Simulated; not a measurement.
**ESR parameters of TiClO**

What g values does TiClO have, along which axes, and how far do they hang on the level of theory?

Method: DFT, PBE+U, plane-wave PAW, PAW set soft_2, collinear spin, scalar-relativistic.

The database entry behind the starting cell differs from later determinations by our own check (old inner coordinates), so it need not match the best structure at ambient conditions.

### 1. The structure

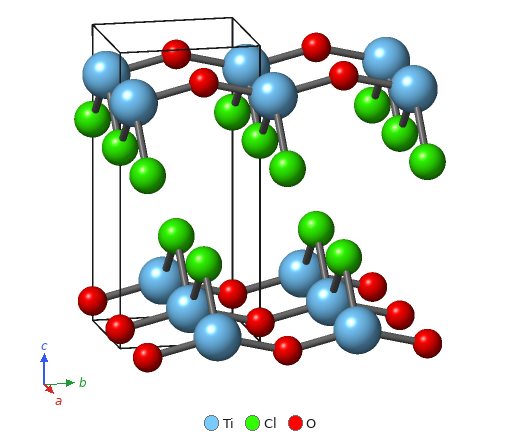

The starting structure, seen slightly off an axis (titanium blue, chlorine green, oxygen red). 2×2×1 cells are drawn. Some periodic images of atoms are drawn too.

The structure is an entry of the Crystallography Open Database.

The 2 Ti moments of the cell that is run start parallel. In a paramagnet exchange averages the ions' tensors into one line, which the cell's tensor stands for; it tells nothing where the spins pair up instead.

### 2. The main run

One collinear run gives the spin density, also at the nuclei; a second pass then couples the two spin channels by spin-orbit coupling for several directions of the moment, which gives orbital moments and direction energies. U = 3 eV on Ti is meant to offset the tendency of semilocal functionals to spread the spin.

input.yaml

```yaml
crystal:
  lattice:
    - [3.38, 0.0, 0.0]
    - [0.0, 3.79, 0.0]
    - [0.0, 0.0, 8.03]
  atoms:
    - { symbol: Ti, position: [0.5, 0.0, 0.878], spin: 1.0 }
    - { symbol: Ti, position: [0.0, 0.5, 0.122], spin: 1.0 }
    - { symbol: Cl, position: [0.0, 0.0, 0.68] }
    - { symbol: Cl, position: [0.5, 0.5, 0.32] }
    - { symbol: O, position: [0.0, 0.0, 0.065] }
    - { symbol: O, position: [0.5, 0.5, 0.935] }
magnetization:
  spin_polarized: true
kpoints:
  mp_grid: { grid: [5, 5, 3] }
scf:
  lower_state_search: "off"
  occupations: { method: fermi_dirac, width: 0.01 }
hamiltonian:
  xc: pbe
  hubbard: [{ species: Ti, l: d, u_eff: 3 }]
output:
  efg:
    contact_densities: true
    quadrupole_moments_barn: { Ti: 0.302, Cl: -0.08112, O: -0.02558 }
  forces: true
  eigenstates:
    nscf_kmesh: { grid: [5, 5, 3] }
    top_band: c55
    magnetocrystalline_anisotropy:
      directions:
# [... lines on directions and stored grids left out ...]
```

Command:

```console
$ dft run input.yaml --threads 2 --pin off --max-ram 5120MiB --backend cpu --events-out ev --progress --plain --runs-dir out
```

Numbers of over 12 decimals in the logs are rounded to 6 here.

The program printed:

```text
[...]
Engine: dft, aarch64-unknown-linux-gnu
Pseudopotentials: kind: paw
Pseudopotential: Ti, paw, valence charge 12, recommended cutoff 420 eV (normal), Ti.paw
Pseudopotential: Cl, paw, valence charge 7, recommended cutoff 420 eV (normal), Cl.paw
Pseudopotential: O, paw, valence charge 6, recommended cutoff 420 eV (normal), O.paw
Functional definition: PBE
  parameter kappa = 0.804
  parameter beta = 0.066725
  exchange = pbe_x(kappa = kappa, mu = beta*pi^2/3)
  correlation = pbe_c(beta = beta)
Crystal: 6 atoms, lattice volume = 102.866 Å³
Basis set: ecut = 420 eV, 2029 PW (Γ), exchange–correlation on 48×54×108 points (8 copies of the dense FFT grid, shifted against one another)
Bands: 32, of which v1, the nominal top of the filled ones, is band 25 counted from 1 (24 counted from 0)
Symmetry: 8 space group operations
Space group: Pmmn (ITA 59), of the structure as read, at distance tolerance 4.7e-5 Å
Magnetic group: BNS 59.405 (UNI 503), of the structure as read, at distance tolerance 4.7e-5 Å
k-points: 18 of 75
Non-local potential: Ti, projectors of the file, l = 0: 3, l = 1: 2, l = 2: 3, l = 3: 1
Non-local potential: Cl, projectors of the file, l = 0: 2, l = 1: 2, l = 2: 2
Non-local potential: O, projectors of the file, l = 0: 2, l = 1: 2, l = 2: 1
PAW form: soft (Blöchl's): semilocal exchange-correlation on the pseudo side does not see the compensation charge
PAW one-centre angular grid: Ti, 590 points (default); XC on 64 Gauss nodes
PAW one-centre angular grid: Cl, 110 points (default); XC on 64 Gauss nodes
PAW one-centre angular grid: O, 110 points (default); XC on 64 Gauss nodes
Initial density: superposition of atomic densities (chi_scale 0.1, normalization cell, long waves kept (reshape's long-wave potential 0.46 eV rms))
Starting moments: Σ|m| = 2 μB on 2 of 6 sites
Initial wavefunctions: pseudopotential atomic-orbital guess
Functional: x = pbe(κ = 0.804, μ = 0.219515), c = pbe(β = 0.066725)
SCF iter   1: F=—  HF=-8301.355654 eV  |F-HF|=—  |Δ(HF+E_count)|=         —  Δρ=6.63e-2 (↑6.63e-2 ↓4.99e-2)  dr2=4.68e1  dr2_m=1.79e-1  M=2.000 μB ∫|m|=3.037 μB  β_m=1.00  ethr=3.10e-3  ⟨swp⟩=7.1  Hψ=5066  notcnv=0
preconditioner: auto → Kerker (q_TF=auto, 2.419 Å⁻¹)  [metal: Δε(μ)=0.013 eV  Ē_g=8.387 eV  σ=0.010 eV  W_gap=0.32  n_scr=22 (ndim 8)  ℏωp=21.3 eV  f_vac=0.078  D(μ)=6.28/eV (n_scr^D=58)]
spin=Collinear: Kerker preconditioning applied to the charge; magnetization (m = ρ↑ − ρ↓) channel mixes plain (no charge-response kernel on spin).
SCF iter   2: F=—  HF=-8298.301596 eV  |F-HF|=—  |Δ(HF+E_count)|=    3.05e0  Δρ=2.40e-2 (↑2.37e-2 ↓2.40e-2)  dr2=1.03e1  dr2_m=6.14e-2  M=2.000 μB ∫|m|=2.669 μB  β_m=0.30  ethr=3.10e-3  ⟨swp⟩=3.0  Hψ=2631  notcnv=0  defer=56
SCF iter   3: F=—  HF=-8297.645603 eV  |F-HF|=—  |Δ(HF+E_count)|=   6.56e-1  Δρ=2.14e-2 (↑2.14e-2 ↓1.44e-2)  dr2=4.34e0  dr2_m=1.02e-1  M=2.000 μB ∫|m|=2.520 μB  β_m=0.30  ethr=3.10e-3  ⟨swp⟩=2.8  Hψ=2067  notcnv=0  defer=54
SCF iter   4: F=—  HF=-8297.274531 eV  |F-HF|=—  |Δ(HF+E_count)|=   3.71e-1  Δρ=1.92e-2 (↑1.92e-2 ↓1.04e-2)  dr2=1.12e0  dr2_m=1.20e-1  M=2.000 μB ∫|m|=2.431 μB  β_m=0.30  ethr=3.10e-3  ⟨swp⟩=2.4  Hψ=1704  notcnv=0  defer=54
SCF iter   5: F=—  HF=-8297.315800 eV  |F-HF|=—  |Δ(HF+E_count)|=   4.13e-2  Δρ=1.26e-2 (↑1.26e-2 ↓1.13e-2)  dr2=3.31e-1  dr2_m=9.28e-2  M=2.000 μB ∫|m|=2.367 μB  β_m=0.30  ethr=2.23e-3  ⟨swp⟩=2.3  Hψ=1945  notcnv=0  defer=65
SCF iter   6: F=—  HF=-8297.531363 eV  |F-HF|=—  |Δ(HF+E_count)|=   2.16e-1  Δρ=1.06e-2 (↑7.85e-3 ↓1.06e-2)  dr2=1.08e-1  dr2_m=6.04e-2  M=2.000 μB ∫|m|=2.330 μB  β_m=0.30  ethr=6.62e-4  ⟨swp⟩=2.3  Hψ=1680  notcnv=0  defer=65
SCF iter   7: F=—  HF=-8297.726792 eV  |F-HF|=—  |Δ(HF+E_count)|=   1.95e-1  Δρ=7.72e-3 (↑5.45e-3 ↓7.72e-3)  dr2=6.51e-2  dr2_m=3.51e-2  M=2.000 μB ∫|m|=2.297 μB  β_m=0.30  ethr=2.15e-4  ⟨swp⟩=2.4  Hψ=1818  notcnv=0  defer=76
SCF iter   8: F=—  HF=-8297.825100 eV  |F-HF|=—  |Δ(HF+E_count)|=   9.83e-2  Δρ=5.16e-3 (↑4.89e-3 ↓5.16e-3)  dr2=1.14e-2  dr2_m=2.14e-2  M=2.000 μB ∫|m|=2.259 μB  β_m=0.30  ethr=1.30e-4  ⟨swp⟩=3.2  Hψ=1852  notcnv=0  defer=76
Mixer restart at iter 8: flushing history
spin-set hold released at iteration 8 (site moments contracting): the magnetisation degrees of freedom join the quasi-Newton model from the next iteration; the mixer history was flushed
SCF iter   9: F=—  HF=-8297.873824 eV  |F-HF|=—  |Δ(HF+E_count)|=   4.87e-2  Δρ=3.84e-3 (↑3.72e-3 ↓3.84e-3)  dr2=6.87e-3  dr2_m=1.23e-2  M=2.000 μB ∫|m|=2.239 μB  β_m=0.65  ethr=2.27e-5  ⟨swp⟩=2.5  Hψ=1724  notcnv=0  defer=82
SCF iter  10: F=—  HF=-8297.931566 eV  |F-HF|=—  |Δ(HF+E_count)|=   5.77e-2  Δρ=8.04e-4 (↑6.56e-4 ↓8.04e-4)  dr2=1.30e-3  dr2_m=3.15e-4  M=2.000 μB ∫|m|=2.176 μB  β_m=0.82  ethr=1.37e-5  ⟨swp⟩=3.8  Hψ=2421  notcnv=0  defer=82
SCF iter  11: F=—  HF=-8297.932166 eV  |F-HF|=—  |Δ(HF+E_count)|=   6.00e-4  Δρ=6.00e-4 (↑6.00e-4 ↓2.12e-4)  dr2=7.38e-4  dr2_m=5.80e-5  M=2.000 μB ∫|m|=2.164 μB  β_m=0.86  ethr=2.61e-6  ⟨swp⟩=2.2  Hψ=2046  notcnv=0  defer=82
SCF iter  12: F=—  HF=-8297.932210 eV  |F-HF|=—  |Δ(HF+E_count)|=   4.41e-5  Δρ=1.66e-4 (↑1.66e-4 ↓1.66e-4)  dr2=1.91e-4  dr2_m=2.90e-6  M=2.000 μB ∫|m|=2.158 μB  β_m=0.85  ethr=1.48e-6  ⟨swp⟩=2.1  Hψ=1780  notcnv=0  defer=82
SCF iter  13: F=—  HF=-8297.932200 eV  |F-HF|=—  |Δ(HF+E_count)|=   1.01e-5  Δρ=5.53e-5 (↑5.53e-5 ↓4.34e-5)  dr2=4.39e-5  dr2_m=7.39e-7  M=2.000 μB ∫|m|=2.157 μB  β_m=0.92  ethr=3.82e-7  ⟨swp⟩=2.0  Hψ=1706  notcnv=0  defer=82
SCF iter  14: F=—  HF=-8297.932202 eV  |F-HF|=—  |Δ(HF+E_count)|=   1.30e-6  Δρ=2.16e-5 (↑2.16e-5 ↓1.94e-5)  dr2=8.59e-6  dr2_m=1.32e-7  M=2.000 μB ∫|m|=2.158 μB  β_m=0.96  ethr=8.77e-8  ⟨swp⟩=2.0  Hψ=1520  notcnv=0  defer=82
SCF iter  15: F=—  HF=-8297.932202 eV  |F-HF|=—  |Δ(HF+E_count)|=   1.72e-8  Δρ=1.00e-5 (↑1.00e-5 ↓9.32e-6)  dr2=1.52e-6  dr2_m=1.46e-8  M=2.000 μB ∫|m|=2.158 μB  β_m=0.98  ethr=1.72e-8  ⟨swp⟩=2.0  Hψ=1509  notcnv=0  defer=82
SCF iter  16: F=—  HF=-8297.932202 eV  |F-HF|=—  |Δ(HF+E_count)|=   1.61e-9  Δρ=4.27e-6 (↑3.72e-6 ↓4.27e-6)  dr2=2.13e-7  dr2_m=3.67e-9  M=2.000 μB ∫|m|=2.158 μB  β_m=0.99  ethr=3.04e-9  ⟨swp⟩=2.0  Hψ=1520  notcnv=0  defer=82
SCF iter  17: F=-8297.932202 eV  HF=-8297.932202 eV  |F-HF|=3.83e-9  |Δ(HF+E_count)|=   9.14e-9  Δρ=2.10e-6 (↑2.10e-6 ↓1.75e-6)  dr2=3.20e-8  dr2_m=4.47e-10  M=2.000 μB ∫|m|=2.158 μB  ethr=2.00e-10  ⟨swp⟩=14.8  Hψ=8271  notcnv=0
SCF 1 converged in 17 iterations: F = -8297.932202 eV  dr2 = 3.20e-8
  greatest PAW one-centre occupation: 0.999 electrons in one spin orbital (limit 2), on the Ti atom at site 1 (counted from 0), in its partial waves of l = 0
NSCF: frozen V_eff on 18 k-points
Magnetocrystalline anisotropy: 0 of 18 k-points coupled
Magnetocrystalline anisotropy: 18 of 18 k-points coupled
SCF converged after 17 iterations
Magnetization: 2.0000 μB (26.0000 up, 24.0000 down)
Absolute magnetization: 2.1386 μB (∫|ρ↑−ρ↓|, with the PAW one-centre terms)
Spin contamination: 0.0061 ħ² per cell (⟨S²⟩ above its minimum at these occupations)
Per-site moments (μB) at R_I (Å): [(0.681276, 0.804166), (0.681276, 0.804166), (0.00409661, 0.957143), (0.00409661, 0.957143), (-0.016880, 0.804166), (-0.016880, 0.804166)]
Free energy (F): -8297.932202 eV
Harris-Foulkes:  -8297.932202 eV  (|F-HF|=3.83e-9)
Internal energy: -8297.932202 eV  (E = F + TS)
E sigma→0 (E₀):  -8297.932202 eV
Fermi energy:    7.568350 eV
[...]
--- Forces (eV/Å), atoms counted from 1 ---
  atom   1  Ti     0.00000000     0.00000000     1.27330365
  atom   2  Ti     0.00000000     0.00000000    -1.27330365
  atom   3  Cl     0.00000000     0.00000000    -1.51185192
  atom   4  Cl     0.00000000     0.00000000     1.51185192
  atom   5  O      0.00000000     0.00000000    -0.52023839
  atom   6  O      0.00000000     0.00000000     0.52023839
  max |Σ_I F_I| component: 1.11e-16 eV/Å
--- PAW observables at the nuclei: V_zz in 10²¹ V/m², potentials from the cell's mean, atoms counted from 1 ---
  atom   1  Ti V_zz =    +1.030372   η = 0.3676   by run symmetry: allowed   C_q = +7.5241 MHz
            electrostatic potential = -2524.259287 V   contact ρ = 56784.818638 e/Å³   contact ρ_s (e/Å³): all electrons -0.629391, valence +1.143419
  atom   2  Ti V_zz =    +1.030372   η = 0.3676   by run symmetry: allowed   C_q = +7.5241 MHz
            electrostatic potential = -2524.259287 V   contact ρ = 56784.818638 e/Å³   contact ρ_s (e/Å³): all electrons -0.629391, valence +1.143419
  atom   3  Cl V_zz =    -4.146533   η = 0.8142   by run symmetry: allowed   C_q = +8.1333 MHz
            electrostatic potential = -1775.936443 V   contact ρ = 24094.439522 e/Å³   contact ρ_s (e/Å³): all electrons -0.043998, valence -0.040442
  atom   4  Cl V_zz =    -4.146533   η = 0.8142   by run symmetry: allowed   C_q = +8.1333 MHz
            electrostatic potential = -1775.936443 V   contact ρ = 24094.439522 e/Å³   contact ρ_s (e/Å³): all electrons -0.043998, valence -0.040442
  atom   5  O  V_zz =    -1.091572   η = 0.0433   by run symmetry: allowed   C_q = +0.6752 MHz
            electrostatic potential = -621.324906 V   contact ρ = 2156.604964 e/Å³   contact ρ_s (e/Å³): all electrons -0.079365, valence -0.104172
  atom   6  O  V_zz =    -1.091572   η = 0.0433   by run symmetry: allowed   C_q = +0.6752 MHz
            electrostatic potential = -621.324906 V   contact ρ = 2156.604964 e/Å³   contact ρ_s (e/Å³): all electrons -0.079365, valence -0.104172
--- Band table (eV; the first three rows and the last of 36) ---
[...]
Occupation matrices written to <dir>
```

Elapsed: 1.8 min, on 2 threads of Arm Neoverse N1, shared host; peak memory 0.55 GiB.

The cell carries 2.00 μB, S = 1/2 on each ion. Ti (atom 2) has 4 O + 2 Cl at 1.95 to 2.32 Å round it and 0.68 μB in its sphere.

From the anisotropy table, summed over the spheres:

```
direction  energy (meV)  orbital moment (μB)  on atom 2 (μB)
  [1 0 0]        0.0000              -0.0474         -0.0228
  [0 1 0]       -0.0473              -0.0405         -0.0215
  [0 0 1]        0.0624              -0.0495         -0.0237
  [1 1 0]       -0.0237              -0.0440         -0.0222
  [1 0 1]        0.0311              -0.0485         -0.0233
  [0 1 1]        0.0072              -0.0450         -0.0226
  [1 1 1]        0.0048              -0.0458         -0.0227
```

With g(n) = 2.0023 + L(n)/S, L and S summed over the cell's ions (S = 1), fitted to a symmetric tensor and averaged over the point group, the principal values are:

```
     g  axis x  axis y  axis z
1.9528    0.00    0.00    1.00
1.9549    1.00    0.00    0.00
1.9618    0.00    1.00    0.00
```

For S = 1/2 there is no zero-field splitting, so the direction energies aren't used.

The pass rescales the exchange-correlation response across the spin axis so that a rigid rotation costs nothing. Here the factor is 1.25, far enough from one to make the direction energies doubtful; g depends on them less.

Isotropic hyperfine couplings from the spin density at the nuclei:

```csv
atom,nucleus,atoms with this value,A_iso (MHz)
1,⁴⁷Ti,2,23.5
5,¹⁷O,2,7.1
3,³⁵Cl,2,-2.9
```

The ion's own value rests on core polarisation and comes out too small in this program at this level.

### 3. Levels and settings side by side

No level is known beforehand to be right for these quantities, so the functional and numerical settings are varied. All functionals run on PAW datasets made for PBE. Left out: LDA, where the moment isn't a whole number. Also left out: PBE, where the gap closes (under 0.06 eV), so that a single-ion reading fails.

Times are on 2 threads of Arm Neoverse N1, shared host.

| run | mesh | time | moment (μB) | g₁ | g₂ | g₃ | A_iso ⁴⁷Ti (MHz) | A_iso ¹⁷O (MHz) |
| --- | --- | --- | --- | --- | --- | --- | --- | --- |
| PBE+U Ti 3 eV | 5×5×3 | 1.8 min | 1.00 | 1.9528 | 1.9549 | 1.9618 | 23.5 | 7.1 |
| PBE+U Ti 3 eV, cutoff 350 eV | 5×5×3 | 1.7 min | 1.00 | 1.9529 | 1.9551 | 1.9621 | 23.3 | 7.1 |
| PBEsol+U Ti 3 eV | 5×5×3 | 1.8 min | 1.00 | 1.9375 | 1.9444 | 1.9587 | 21.9 | 9.5 |

### 4. A poor choice and what it does

One setting is now spoilt on purpose, to see whether the program objects and how far the results move.

Changes to input.yaml since step 2:

```diff
@@ -6,4 +6,4 @@
   atoms:
-    - { symbol: Ti, position: [0.5, 0.0, 0.878], spin: 1.0 }
-    - { symbol: Ti, position: [0.0, 0.5, 0.122], spin: 1.0 }
+    - { symbol: Ti, position: [0.5, 0.0, 0.878] }
+    - { symbol: Ti, position: [0.0, 0.5, 0.122] }
     - { symbol: Cl, position: [0.0, 0.0, 0.68] }
@@ -12,4 +12,2 @@
     - { symbol: O, position: [0.5, 0.5, 0.935] }
-magnetization:
-  spin_polarized: true
 kpoints:
```

The program printed:

```text
Error: output.eigenstates.magnetocrystalline_anisotropy without magnetization.spin_polarized: true — the anisotropy couples the two spin channels of a collinear magnet, and this run has not two; drop magnetocrystalline_anisotropy, or run it on two channels (magnetization.spin_polarized: true, without noncollinear)
```

Wall time 0.03 s (2 threads); peak memory 0.032 GiB.

The program refused the input. The fault: without spin polarisation there is no moment, so no g shift or coupling. The fix: switch spin polarisation on, with start moments on the magnetic atoms.

### 5. What came out

* spin: S = 1/2 on Ti (as for Ti³⁺ d¹), 4 O + 2 Cl at 1.95 to 2.32 Å
* g: 1.9528, 1.9549, 1.9618
* A_iso on Ti, atom 1: 23.5 MHz (⁴⁷Ti)
* A_iso on O, atom 5: 7.1 MHz (¹⁷O)
* A_iso on Cl, atom 3: -2.9 MHz (³⁵Cl), unsettled: -4.4 to -2.9 over the runs

In words: As a paramagnet of local spins, TiClO has S = 1/2 on each ion and g = 1.9528, 1.9549, 1.9618 (PBE+U Ti 3 eV); the run puts the contact coupling on Ti at 24 MHz. The shift is negative: in a shell less than half full the orbital moment opposes the spin. The run with cutoff 350 eV moves g by 0.0002. Over the levels the principal g values move by up to 0.0152. Forces of up to 1.5 eV/Å remain on the given positions, so the site's shape, and with it g and the couplings, may be off. Orbital moments are counted in the atomic spheres alone. The contact coupling of a d ion comes from core polarisation, which the runs underestimate, at times by more than half, by the functional and perhaps by the program's treatment of the core; the orbital part of the hyperfine coupling isn't included. The parallel pattern is a device, not a claim about the crystal's order. In it the couplings also hold the fields sent by neighbouring ions, which cancel in part in other patterns, so they aren't those of a dilute ion.

[Logs are printed without paths, hosts, clocks, repeated set-up lines and the standing remarks that a program may print on its own settings, such as how far it seeks lower states.]

[Hosts, paths, dates, database ids (printed as entryN), source tags and the programs' standing remarks are cut or masked in the printed files.]

[A later check with an all-electron program, on Mn²⁺ in one crystal, gave about the same coupling, so for Mn the shortfall against experiment is probably not the program's treatment of the core; other ions were not checked so.]
